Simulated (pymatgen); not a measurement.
# Replacing P by Sb in Na₃PS₄: what the powder lines tell

Na₃PS₄ (space group I4̄3m, No. 217), with a = 6.947 Å (computed by DFT). Kinematic patterns for Cu Kα radiation (1.5418 Å), with 10 %, 30 % and 50 % of the P atoms replaced at random by Sb. Each pattern is scaled to its strongest line.

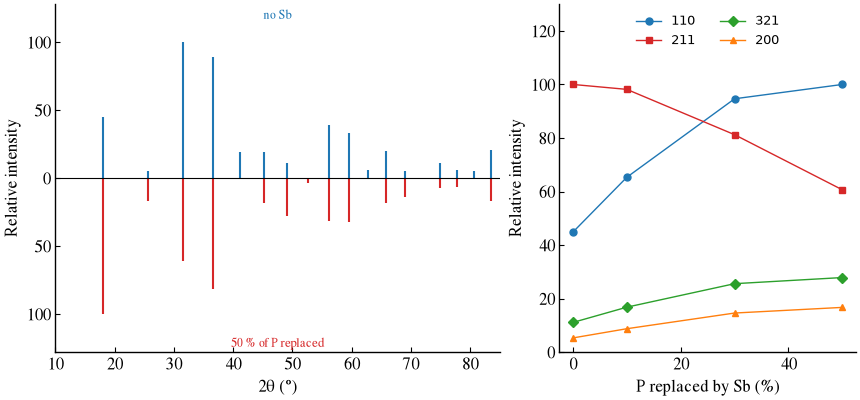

(110) at 18.06° changes most, from 45 % of the strongest line to 100 %. Sb has 51 electrons, P 15, so the site scatters X-rays more strongly, and lines in which it adds to or cancels the other atoms grow or fade. The cell was kept fixed, so the lines stay where they are; in a real solid solution the lattice constants would change too and shift them. Whether Na₃PS₄ takes this structure at room conditions isn't tested here.

What the underlying runs cost (pymatgen, X-ray powder pattern, Na3PS4): 2 runs, 1.5 s each, on 1 thread of Arm Neoverse V1, shared host.
